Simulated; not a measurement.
## Run report: Sr$_{3}$Ta$_{2}$O, geometry relaxation (part 1 of 3)

Sr$_{3}$Ta$_{2}$O (6 atoms in the cell), computed with DFT PBE, scalar-relativistic, plane waves, PAW, spin-polarised.

The structure was made by a generator, so it may or may not be a known phase. Figures and captions count atoms from 1; the log counts them from 0 in places.

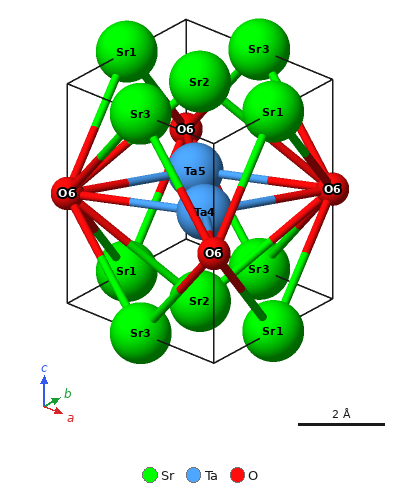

Figure 1. The structure as given in the input (ball-and-stick view of the cell of the calculation, seen slightly off an axis; atoms are numbered from 1 in the order of the input).

Input file:
```yaml
crystal:
  lattice:
    - [6.240927555, 0.0, 0.0]
    - [-3.1204637775, 5.4048018058, 0.0]
    - [0.0, 0.0, 5.3570195951]
  atoms:
    - { symbol: Sr, position: [0.0, 0.5, 0.0] }
    - { symbol: Sr, position: [0.5, 0.5, 0.0] }
    - { symbol: Sr, position: [0.5, 0.0, 0.0] }
    - { symbol: Ta, position: [0.6666666667, 0.3333333333, 0.5], spin: 1.09 }
    - { symbol: Ta, position: [0.3333333333, 0.6666666667, 0.5], spin: 1.09 }
    - { symbol: O, position: [0.0, 0.0, 0.5], spin: -0.12 }
basis:
  ecutwfc: 420
kpoints:
  mp_grid: { grid: [6, 6, 8] }
hamiltonian:
  xc: pbe
scf:
  occupations: { method: gaussian, width: 0.1 }
output:
  forces: true
  stress: true
  eigenvalues: true
  populations: true
  write_density: true
  write_potential: true
  elf: true
  volumetric_format: npy
magnetization:
  spin_polarized: true
relax:
  adjacent_minimum: "off"
  f_tol: 0.01
  max_steps: 80
  cell: { stress_tol: 0.05 }
```

Run on 1 thread of Intel Xeon @ 2.90GHz (Ice Lake), 32 GiB of memory available, shared host.

Command:
```bash
dft run input.yaml --threads 1 --pin off --max-ram 2560MiB --backend cpu --events-out ev --progress --plain --runs-dir out
```

The program's output:
```
Engine: dft, x86_64-unknown-linux-gnu
Pseudopotentials: kind: paw
Pseudopotential: Sr, paw, valence charge 10, recommended cutoff 420 eV (normal), Sr.paw
Pseudopotential: Ta, paw, valence charge 13, recommended cutoff 420 eV (normal), Ta.paw
Pseudopotential: O, paw, valence charge 6, recommended cutoff 420 eV (normal), O.paw
Functional definition: PBE
  parameter kappa = 0.804
  parameter beta = 0.06672455060314922
  exchange = pbe_x(kappa = kappa, mu = beta*pi^2/3)
  correlation = pbe_c(beta = beta)
Crystal: 6 atoms, lattice volume = 180.698 Å³
Basis set: ecut = 420 eV, 3533 PW (Γ), exchange–correlation on 90×90×72 points (8 copies of the dense FFT grid, shifted against one another)
Bands: 39, of which v1, the nominal top of the filled ones, is band 31 counted from 1 (30 counted from 0)
Symmetry: 24 space group operations
Space group: P6/mmm (ITA 191), of the structure as read, at distance tolerance 5.7e-5 Å
Magnetic group: BNS 191.233 (UNI 1463), of the structure as read, at distance tolerance 5.7e-5 Å
k-points: 35 of 288
Non-local potential: Sr, projectors of the file, l = 0: 3, l = 1: 2, l = 2: 2
Non-local potential: Ta, projectors of the file, l = 0: 3, l = 1: 2, l = 2: 2, l = 3: 1
Non-local potential: O, projectors of the file, l = 0: 2, l = 1: 2, l = 2: 1
PAW form: soft (Blöchl's): semilocal exchange-correlation on the pseudo side does not see the compensation charge
PAW one-centre angular grid: Sr, 110 points (default); XC on 64 Gauss nodes
PAW one-centre angular grid: Ta, 590 points (default); XC on 64 Gauss nodes
PAW one-centre angular grid: O, 110 points (default); XC on 64 Gauss nodes
Starting moments: Σ|m| = 2.3 μB on 3 of 6 sites
Initial wavefunctions: pseudopotential atomic-orbital guess
Functional: x = pbe(κ = 0.804, μ = 0.2195149727645171), c = pbe(β = 0.06672455060314922)
SCF iter   1: F=—  HF=-31036.536742 eV  |F-HF|=—  |Δ(HF+E_count)|=         —  Δρ=1.20e-1 (↑1.15e-1 ↓1.20e-1)  dr2=2.27e2  dr2_m=4.12e-2  M=1.870 μB ∫|m|=1.960 μB  β_m=0.30  ethr=3.10e-3  ⟨swp⟩=11.9  Hψ=18866  notcnv=0
Mixer restart at iter 1: flushing history
preconditioner: auto → Kerker (q_TF=auto, 2.283 Å⁻¹)  [metal: Δε(μ)=0.017 eV  Ē_g=3.036 eV  σ=0.100 eV  W_gap=0.10  n_scr=26 (ndim 8)  ℏωp=13.0 eV  f_vac=0.000  D(μ)=10.50/eV (n_scr^D=94)]
spin=Collinear: Kerker preconditioning applied to the charge; magnetization (m = ρ↑ − ρ↓) channel mixes plain (no charge-response kernel on spin).
SCF iter   2: F=—  HF=-31051.865581 eV  |F-HF|=—  |Δ(HF+E_count)|=    1.53e1  Δρ=3.09e-2 (↑3.09e-2 ↓2.28e-2)  dr2=2.19e1  dr2_m=8.33e-2  M=2.075 μB ∫|m|=2.665 μB  β_m=0.34  ethr=3.10e-3  ⟨swp⟩=7.8  Hψ=13204  notcnv=0  defer=74
SCF iter   3: F=—  HF=-31048.527034 eV  |F-HF|=—  |Δ(HF+E_count)|=    3.34e0  Δρ=1.80e-2 (↑1.57e-2 ↓1.80e-2)  dr2=6.44e0  dr2_m=3.36e-2  M=2.053 μB ∫|m|=2.702 μB  β_m=0.63  ethr=3.10e-3  ⟨swp⟩=5.7  Hψ=7177  notcnv=0  defer=79
SCF iter   4: F=—  HF=-31049.765866 eV  |F-HF|=—  |Δ(HF+E_count)|=    1.24e0  Δρ=1.50e-2 (↑1.50e-2 ↓1.03e-2)  dr2=1.82e0  dr2_m=1.32e-2  M=2.293 μB ∫|m|=2.763 μB  β_m=0.74  ethr=3.10e-3  ⟨swp⟩=5.3  Hψ=6444  notcnv=0  defer=76
SCF iter   5: F=—  HF=-31050.531230 eV  |F-HF|=—  |Δ(HF+E_count)|=   7.65e-1  Δρ=8.43e-3 (↑8.43e-3 ↓5.12e-3)  dr2=7.99e-1  dr2_m=9.53e-3  M=2.452 μB ∫|m|=2.756 μB  β_m=0.87  ethr=2.93e-3  ⟨swp⟩=2.5  Hψ=4514  notcnv=0  defer=77
SCF iter   6: F=—  HF=-31050.556554 eV  |F-HF|=—  |Δ(HF+E_count)|=   2.53e-2  Δρ=2.78e-3 (↑2.78e-3 ↓1.51e-3)  dr2=8.39e-2  dr2_m=2.50e-3  M=2.608 μB ∫|m|=2.774 μB  β_m=0.94  ethr=1.29e-3  ⟨swp⟩=4.1  Hψ=5018  notcnv=0  defer=80
SCF iter   7: F=—  HF=-31050.562234 eV  |F-HF|=—  |Δ(HF+E_count)|=         —  Δρ=1.80e-3 (↑1.66e-3 ↓1.80e-3)  dr2=6.60e-3  dr2_m=4.23e-3  M=2.905 μB ∫|m|=2.973 μB  β_m=0.94  ethr=1.35e-4  ⟨swp⟩=2.9  Hψ=4079  notcnv=0  defer=82
Mixer restart at iter 7: flushing history
SCF iter   8: F=—  HF=-31050.563528 eV  |F-HF|=—  |Δ(HF+E_count)|=   1.29e-3  Δρ=1.16e-3 (↑1.16e-3 ↓7.53e-4)  dr2=1.52e-3  dr2_m=1.27e-3  M=3.021 μB ∫|m|=3.084 μB  β_m=0.97  ethr=1.06e-5  ⟨swp⟩=2.7  Hψ=4109  notcnv=0  defer=76
SCF iter   9: F=—  HF=-31050.564848 eV  |F-HF|=—  |Δ(HF+E_count)|=   1.32e-3  Δρ=7.13e-4 (↑3.82e-4 ↓7.13e-4)  dr2=6.66e-4  dr2_m=3.34e-4  M=3.113 μB ∫|m|=3.176 μB  β_m=0.98  ethr=2.44e-6  ⟨swp⟩=3.4  Hψ=4897  notcnv=0  defer=74
SCF iter  10: F=—  HF=-31050.565239 eV  |F-HF|=—  |Δ(HF+E_count)|=   3.92e-4  Δρ=1.68e-4 (↑1.68e-4 ↓1.28e-4)  dr2=5.47e-5  dr2_m=3.02e-5  M=3.183 μB ∫|m|=3.250 μB  β_m=0.99  ethr=1.07e-6  ⟨swp⟩=3.2  Hψ=4651  notcnv=0  defer=74
SCF iter  11: F=—  HF=-31050.565346 eV  |F-HF|=—  |Δ(HF+E_count)|=   1.06e-4  Δρ=1.49e-4 (↑1.49e-4 ↓6.20e-5)  dr2=2.35e-5  dr2_m=1.62e-5  M=3.207 μB ∫|m|=3.276 μB  β_m=1.00  ethr=8.82e-8  ⟨swp⟩=3.2  Hψ=5268  notcnv=0  defer=73
SCF iter  12: F=—  HF=-31050.565379 eV  |F-HF|=—  |Δ(HF+E_count)|=   3.31e-5  Δρ=7.91e-5 (↑7.86e-5 ↓7.91e-5)  dr2=1.20e-6  dr2_m=1.01e-5  M=3.216 μB ∫|m|=3.286 μB  β_m=1.00  ethr=3.78e-8  ⟨swp⟩=3.0  Hψ=3834  notcnv=0  defer=73
SCF iter  13: F=—  HF=-31050.565400 eV  |F-HF|=—  |Δ(HF+E_count)|=   2.11e-5  Δρ=6.30e-5 (↑1.24e-5 ↓6.30e-5)  dr2=1.07e-5  dr2_m=1.91e-6  M=3.233 μB ∫|m|=3.305 μB  β_m=1.00  ethr=1.94e-9  ⟨swp⟩=4.5  Hψ=6462  notcnv=0  defer=72
SCF iter  14: F=—  HF=-31050.565406 eV  |F-HF|=—  |Δ(HF+E_count)|=   6.11e-6  Δρ=2.52e-5 (↑7.83e-6 ↓2.52e-5)  dr2=3.00e-6  dr2_m=3.18e-7  M=3.240 μB ∫|m|=3.313 μB  β_m=1.00  ethr=1.94e-9  ⟨swp⟩=4.0  Hψ=6101  notcnv=0  defer=72
SCF iter  15: F=—  HF=-31050.565406 eV  |F-HF|=—  |Δ(HF+E_count)|=   5.41e-7  Δρ=6.80e-6 (↑6.80e-6 ↓3.46e-6)  dr2=4.66e-7  dr2_m=9.60e-9  M=3.244 μB ∫|m|=3.317 μB  β_m=1.00  ethr=1.94e-9  ⟨swp⟩=3.4  Hψ=4766  notcnv=0  defer=72
SCF iter  16: F=—  HF=-31050.565406 eV  |F-HF|=—  |Δ(HF+E_count)|=   1.13e-8  Δρ=3.91e-6 (↑3.91e-6 ↓2.34e-6)  dr2=9.68e-8  dr2_m=4.71e-9  M=3.243 μB ∫|m|=3.317 μB  β_m=1.00  ethr=7.51e-10  ⟨swp⟩=2.3  Hψ=3809  notcnv=0  defer=72
SCF iter  17: F=—  HF=-31050.565406 eV  |F-HF|=—  |Δ(HF+E_count)|=   2.55e-8  Δρ=1.04e-6 (↑1.04e-6 ↓7.20e-7)  dr2=1.05e-8  dr2_m=4.07e-10  M=3.244 μB ∫|m|=3.317 μB  β_m=1.00  ethr=1.56e-10  ⟨swp⟩=2.5  Hψ=3692  notcnv=0  defer=72
iter 18 did not close the SCF: its close was put off until two iterations running show no level that it waits for move by more than its bar (scf_convergence_deferred on its scf_iter line)
SCF iter  18: F=-31050.565406 eV  HF=-31050.565406 eV  |F-HF|=1.16e-8  |Δ(HF+E_count)|=   4.02e-9  Δρ=1.09e-6 (↑1.09e-6 ↓8.42e-7)  dr2=1.31e-8  dr2_m=5.94e-11  M=3.244 μB ∫|m|=3.317 μB  β_m=1.00  ethr=1.69e-11  ⟨swp⟩=19.1  Hψ=22272  notcnv=0
iter 19 did not close the SCF: its close was put off until two iterations running show no level that it waits for move by more than its bar (scf_convergence_deferred on its scf_iter line)
SCF iter  19: F=-31050.565406 eV  HF=-31050.565406 eV  |F-HF|=1.65e-9  |Δ(HF+E_count)|=  6.18e-11  Δρ=4.19e-7 (↑4.19e-7 ↓3.31e-7)  dr2=1.83e-9  dr2_m=1.62e-11  M=3.244 μB ∫|m|=3.317 μB  β_m=1.00  ethr=1.69e-11  ⟨swp⟩=6.7  Hψ=15007  notcnv=0
SCF iter  20: F=-31050.565406 eV  HF=-31050.565406 eV  |F-HF|=1.71e-10  |Δ(HF+E_count)|=  6.55e-11  Δρ=1.42e-7 (↑1.05e-7 ↓1.42e-7)  dr2=2.01e-10  dr2_m=2.42e-12  M=3.244 μB ∫|m|=3.317 μB  ethr=2.95e-12  ⟨swp⟩=6.0  Hψ=13057  notcnv=0
SCF 1 converged in 20 iterations: F = -31050.565406 eV  dr2 = 2.01e-10
  greatest PAW one-centre occupation: 0.999 electrons in one spin orbital (limit 2), on the Ta atom at site 4 (counted from 0), in its partial waves of l = 0
relax step   1: F+E_penalty+E_count = -31050.56540649 eV  Δ(F+E_penalty+E_count) = +0.000e0 eV  max|allowed force component| = 2.313e-17 eV/Å  Δτ_max = 0.0000 Å  P = +0.733 GPa  Ω = 180.698 Å³  (20 SCF iters, dr2 threshold 1.00e-7 eV, accepted)
Crystal: 6 atoms, lattice volume = 185.169 Å³
Basis set: ecut = 420 eV, 3617 PW (Γ), exchange–correlation on 90×90×72 points (8 copies of the dense FFT grid, shifted against one another)
Initial density: handed on by an earlier stage of this run
Starting moments: Σ|m| = 2.3 μB on 3 of 6 sites; this step starts from the density that it was given
Initial wavefunctions: those handed on with the density
iter 1 solved again at ethr=1.01e-4 eV; its pass at ethr=3.10e-3 eV (dr2=6.27e-2 eV) is discarded
SCF iter   1: F=—  HF=-31050.588455 eV  |F-HF|=—  |Δ(HF+E_count)|=         —  Δρ=2.25e-3 (↑2.20e-3 ↓2.25e-3)  dr2=6.31e-2  dr2_m=2.15e-3  M=3.394 μB ∫|m|=3.472 μB  β_m=0.30  ethr=1.01e-4  ⟨swp⟩=1.1  Hψ=13058  notcnv=0
preconditioner: auto → Kerker (q_TF=auto, 2.274 Å⁻¹)  [metal: Δε(μ)=0.006 eV  Ē_g=2.229 eV  σ=0.100 eV  W_gap=0.03  n_scr=26 (ndim 8)  ℏωp=12.2 eV  f_vac=0.030  D(μ)=8.53/eV (n_scr^D=70)]
spin=Collinear: Kerker preconditioning applied to the charge; magnetization (m = ρ↑ − ρ↓) channel mixes plain (no charge-response kernel on spin).
SCF iter   2: F=—  HF=-31050.591570 eV  |F-HF|=—  |Δ(HF+E_count)|=   3.12e-3  Δρ=1.51e-3 (↑1.39e-3 ↓1.51e-3)  dr2=3.09e-2  dr2_m=1.68e-3  M=3.418 μB ∫|m|=3.500 μB  β_m=0.53  ethr=1.01e-4  ⟨swp⟩=2.0  Hψ=3031  notcnv=0
SCF iter   3: F=—  HF=-31050.586457 eV  |F-HF|=—  |Δ(HF+E_count)|=   5.11e-3  Δρ=8.42e-4 (↑8.42e-4 ↓6.67e-4)  dr2=4.49e-3  dr2_m=6.03e-4  M=3.476 μB ∫|m|=3.573 μB  β_m=0.77  ethr=4.98e-5  ⟨swp⟩=2.0  Hψ=3286  notcnv=0
SCF iter   4: F=—  HF=-31050.586899 eV  |F-HF|=—  |Δ(HF+E_count)|=   4.43e-4  Δρ=5.47e-4 (↑5.47e-4 ↓2.30e-4)  dr2=6.28e-4  dr2_m=1.85e-4  M=3.530 μB ∫|m|=3.649 μB  β_m=0.88  ethr=7.24e-6  ⟨swp⟩=2.0  Hψ=3658  notcnv=0
SCF iter   5: F=—  HF=-31050.587194 eV  |F-HF|=—  |Δ(HF+E_count)|=   2.94e-4  Δρ=2.67e-4 (↑1.73e-4 ↓2.67e-4)  dr2=5.20e-5  dr2_m=6.51e-5  M=3.553 μB ∫|m|=3.684 μB  β_m=0.94  ethr=1.01e-6  ⟨swp⟩=2.3  Hψ=3630  notcnv=0
SCF iter   6: F=—  HF=-31050.587321 eV  |F-HF|=—  |Δ(HF+E_count)|=   1.27e-4  Δρ=1.84e-4 (↑3.08e-5 ↓1.84e-4)  dr2=8.37e-5  dr2_m=1.52e-5  M=3.574 μB ∫|m|=3.718 μB  β_m=0.97  ethr=8.39e-8  ⟨swp⟩=3.2  Hψ=4680  notcnv=0  defer=1
SCF iter   7: F=—  HF=-31050.587362 eV  |F-HF|=—  |Δ(HF+E_count)|=   4.12e-5  Δρ=7.40e-5 (↑6.21e-5 ↓7.40e-5)  dr2=3.74e-6  dr2_m=7.40e-6  M=3.584 μB ∫|m|=3.736 μB  β_m=0.99  ethr=8.39e-8  ⟨swp⟩=2.5  Hψ=3645  notcnv=0  defer=1
SCF iter   8: F=—  HF=-31050.587369 eV  |F-HF|=—  |Δ(HF+E_count)|=   6.16e-6  Δρ=6.16e-5 (↑6.16e-5 ↓2.28e-5)  dr2=1.57e-5  dr2_m=1.45e-6  M=3.591 μB ∫|m|=3.752 μB  β_m=0.99  ethr=6.04e-9  ⟨swp⟩=4.0  Hψ=5967  notcnv=0  defer=1
SCF iter   9: F=—  HF=-31050.587372 eV  |F-HF|=—  |Δ(HF+E_count)|=   3.22e-6  Δρ=1.66e-5 (↑1.66e-5 ↓4.95e-6)  dr2=1.68e-6  dr2_m=1.09e-7  M=3.591 μB ∫|m|=3.754 μB  β_m=0.99  ethr=6.04e-9  ⟨swp⟩=2.8  Hψ=4007  notcnv=0  defer=1
SCF iter  10: F=—  HF=-31050.587372 eV  |F-HF|=—  |Δ(HF+E_count)|=   3.58e-7  Δρ=4.41e-6 (↑4.41e-6 ↓3.07e-6)  dr2=1.56e-7  dr2_m=9.31e-9  M=3.590 μB ∫|m|=3.754 μB  β_m=1.00  ethr=2.71e-9  ⟨swp⟩=2.0  Hψ=3463  notcnv=0  defer=1
SCF iter  11: F=-31050.587372 eV  HF=-31050.587372 eV  |F-HF|=2.74e-8  |Δ(HF+E_count)|=   3.50e-8  Δρ=1.89e-6 (↑1.45e-6 ↓1.89e-6)  dr2=4.56e-8  dr2_m=8.91e-10  M=3.590 μB ∫|m|=3.754 μB  ethr=2.51e-10  ⟨swp⟩=10.2  Hψ=19972  notcnv=0
SCF 2 converged in 11 iterations: F = -31050.587372 eV  dr2 = 4.56e-8
relax step   2: F+E_penalty+E_count = -31050.58737216 eV  Δ(F+E_penalty+E_count) = -2.197e-2 eV  max|allowed force component| = 5.937e-17 eV/Å  Δτ_max = 0.0000 Å  P = +0.380 GPa  Ω = 185.169 Å³  energy of the carried Pulay correction = -1.994e-3 eV  (11 SCF iters, dr2 threshold 6.00e-7 eV, accepted)
[... from here on the SCF iterations and repeated set-up lines of each step are left out, up to the last step ...]
SCF 3 converged in 11 iterations: F = -31050.650592 eV  dr2 = 1.36e-7
relax step   3: F+E_penalty+E_count = -31050.65059186 eV  Δ(F+E_penalty+E_count) = -6.322e-2 eV  max|allowed force component| = 2.833e-17 eV/Å  Δτ_max = 0.0000 Å  P = +0.022 GPa  Ω = 199.184 Å³  energy of the carried Pulay correction = -7.850e-3 eV  (11 SCF iters, dr2 threshold 6.00e-7 eV, accepted)
SCF 4 converged in 12 iterations: F = -31050.654536 eV  dr2 = 1.41e-8
relax step   4: F+E_penalty+E_count = -31050.65453602 eV  Δ(F+E_penalty+E_count) = -3.944e-3 eV  max|allowed force component| = 2.135e-17 eV/Å  Δτ_max = 0.0000 Å  P = +0.027 GPa  Ω = 206.006 Å³  energy of the carried Pulay correction = -1.053e-2 eV  (12 SCF iters, dr2 threshold 3.20e-7 eV, accepted)
SCF 5 converged in 10 iterations: F = -31050.655724 eV  dr2 = 6.17e-8
```

Cost: the PBE cell relaxation behind this (6 atoms in its input) took 5.8 min of wall time on one thread of Intel Xeon Platinum 8375C (Ice Lake). The machine was shared, so the time is rough. The program was a development build.
